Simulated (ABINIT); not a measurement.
# Electron bands of MgH₂

MgH₂ (space group P4₂/mnm, No. 136), with a = 4.517 Å and c = 3.020 Å. The plot shows bands taken from a PBE calculation by ABINIT (a plane-wave cutoff of 1034 eV). Dots are the computed points. Zero is the top of the valence band.

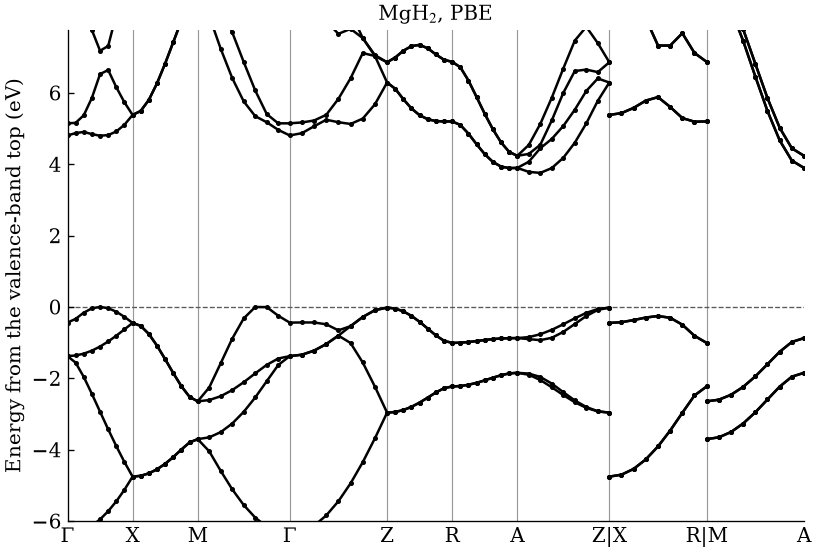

## Questions

1. Where on the path is the highest filled state?
2. Where does the lowest empty state lie?
3. Is the gap on this path direct, and how large is it?

## Answers

1. Between X and Γ (about 50 % of the way from X). Another maximum, between Γ and M (about 38 % of the way from Γ), lies only 3 meV lower.
2. Between A and Z (about 25 % of the way from A).
3. Indirect, 3.76 eV; the smallest vertical gap is 4.52 eV.

PBE as a rule gives too small a gap, so the measured one is probably larger.

Measured cost of this study's runs, whether or not they are used above (ABINIT, PBE, MgH2, 6 atoms, cutoff 38 Ha), all on 8 MPI ranks of Arm Neoverse V2, shared host:

| run | k-mesh | wall time |
| --- | --- | --- |
| SCF | 4×4×6 | 6.7 s |
| bands | – | 7.9 s |

Each time is that of one step. Some steps read the files of earlier runs, which need not all be listed here.
